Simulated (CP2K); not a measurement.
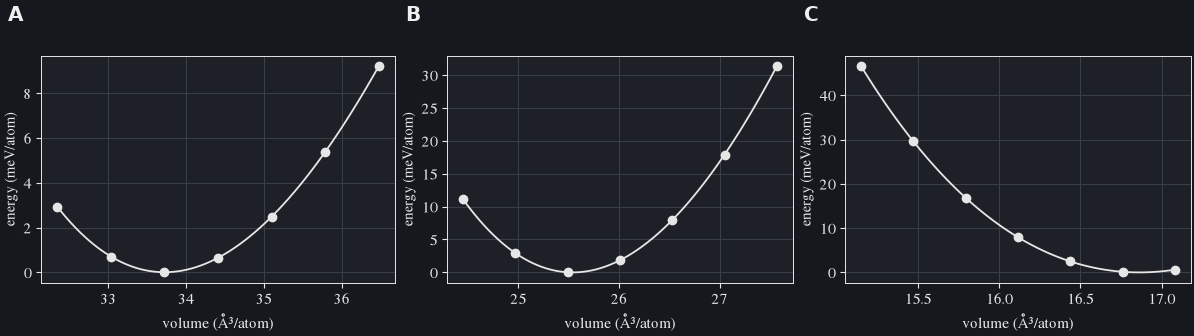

Each panel shows the energy against volume for one of these solids: Al, Im-3m (No. 229); RbAu, Pm-3m (No. 221); TiTeSe, P3m1 (No. 156).

Method: DFT in Gaussian orbitals with a plane-wave density, no spin polarisation; energies at scaled volumes of the given cell, shape and fractions fixed, counted from the fit's minimum, third-order Birch-Murnaghan fit (CP2K 2026.2). Level: PBEsol.

Question: Match the panels to the solids.

Answer: A is RbAu (energy from 0.00 meV/atom to 9.21 meV/atom, V0 33.72 Å³/atom, B0 15.3 GPa); B is TiTeSe (energy from 0.02 meV/atom to 31.36 meV/atom, V0 25.54 Å³/atom, B0 71 GPa); C is Al (energy from 0.15 meV/atom to 46.56 meV/atom, V0 16.86 Å³/atom, B0 70.7 GPa).

For RbAu, limits of the calculation: spin-orbit coupling left out, heavy elements.

For TiTeSe, limits of the calculation: shape and atomic fractions are frozen while scaling, which makes layered, chain and framework solids too stiff.

Time and hardware: 3 timed runs behind this (PBEsol equation of state) needed 1.8 to 8.6 min of wall time each, on 1 to 2 threads of various AMD EPYC, Arm Neoverse and Intel Xeon processors. The hosts were shared with other jobs, which can slow a run.
